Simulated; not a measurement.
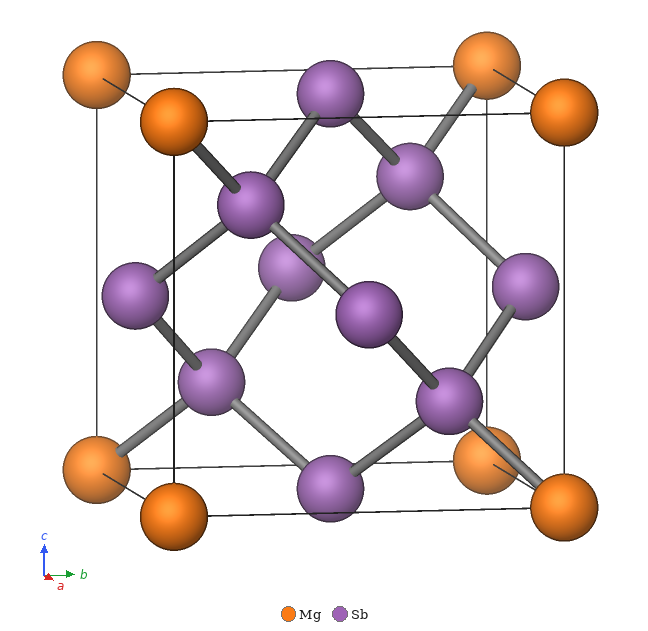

Ball-and-stick drawing of the structure, looking slightly off an axis. The parallelepiped is the conventional unit cell. Cell: a = 6.83 Å, b = 6.83 Å, c = 6.83 Å, α = 90.00°, β = 90.00°, γ = 90.00°.

The initial geometry was a structure type filled with these elements by a generator (whether the compound takes this form wasn't checked). Earlier steps of the study, as a rule a relaxation of our own, may have changed the cell and positions, so they can lie some per cent off the listed ones. It was run through an electronic-structure code as a DFT input.

> Describe the arrangement of the atoms.

Composition: MgSb7. The lattice is primitive cubic and the space group P-43m (No. 215). The cell has 8 atoms, namely 1 Mg, 7 Sb. Mg bonds to four Sb in a tetrahedral arrangement at about 2.9 Å. Sb takes two kinds of site: 4e with three Sb and one Mg in a tetrahedral arrangement (about 3.0 Å to Sb, 2.9 Å to Mg); 3c with four Sb in a tetrahedral arrangement at about 3.0 Å. The bonds build a three-dimensional framework.

The numbers come from an electronic-structure code, DFT PBE, scalar-relativistic, plane waves, PAW, using a 420 eV plane-wave basis, 6×6×6 k-points, Gaussian smearing of 0.1 eV, no spin polarisation.

> Predict the gap.

A metal: bands cross the Fermi level.

> List the Bader charges.

Mg +1.42 e; Sb -0.42 to +0.09 e.

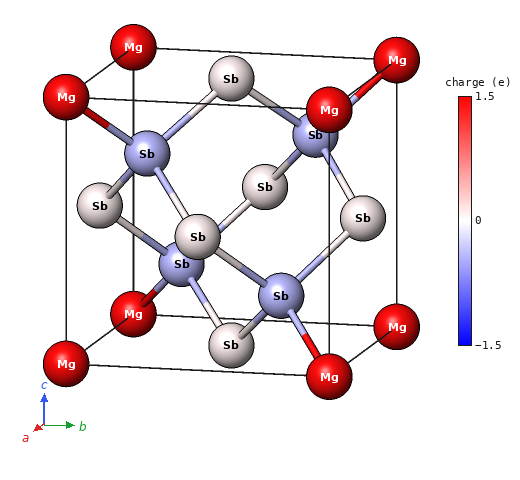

The atoms coloured by those charges. The run's cell of 8 atoms is drawn.

> Is the structure in equilibrium?

Yes. All forces vanish to within 0.01 eV/Å. The pressure is 0.0 GPa, close to zero.

Timing: the PBE single point behind this (8 atoms in its input) took 2.9 min of wall time on one thread of Intel Xeon 6975P-C (Granite Rapids), with a peak memory of 1.4 GiB. The command was `dft run input.yaml --threads 1 --pin off --max-ram 2560MiB --backend cpu --events-out ev --progress --plain --runs-dir out`. The host was shared, and the program was a development build.
